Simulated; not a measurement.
# ⁷Li MAS spectrum of paramagnetic LiFePO₄ at two spinning rates

LiFePO₄ in the tetragonal space group I4̄. Its Fe ions each carry a spin of 2, and some of their spin density reaches the other nuclei. That density was computed with PBEsol (U = 4 eV on Fe), relaxed atoms and all moments parallel, and scaled down to the polarisation that a field gives above the ordering temperature, as S(S + 1)/(T − θ), with θ set to zero, which leaves the size of the shifts rough. The spread of the sidebands comes from the dipole fields of the ions. The spectra are drawn for 4.7 T (77.8 MHz) and 320 K, with lines of a set width; real ones are often much broader and then run together.

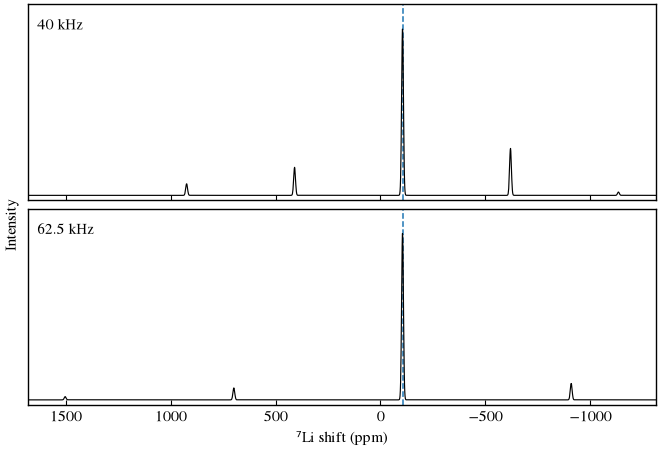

The isotropic line stands at −105 ppm (dashed) in both spectra. All others are sidebands, 514 ppm apart at 40 kHz and 804 ppm at 62.5 kHz, so they move when the rate changes and give themselves away. Faster spinning also leaves fewer of them. Orbital shifts and those from an anisotropic g aren't included. The moment is taken as spin alone, though Fe in this state can carry an orbital part. Quadrupolar couplings are left out too. NMR of LiFePO₄ has been measured on another structure (Pnma).

Run time: 46 s on 4 threads of Intel Xeon Platinum 8375C at 2.90GHz (Ice Lake), shared host (SCF and fields at the nuclei, PBEsol+U, spin-polarised, LiFePO4, 14 atoms, k-mesh 3×6×5, cutoff 420 eV).
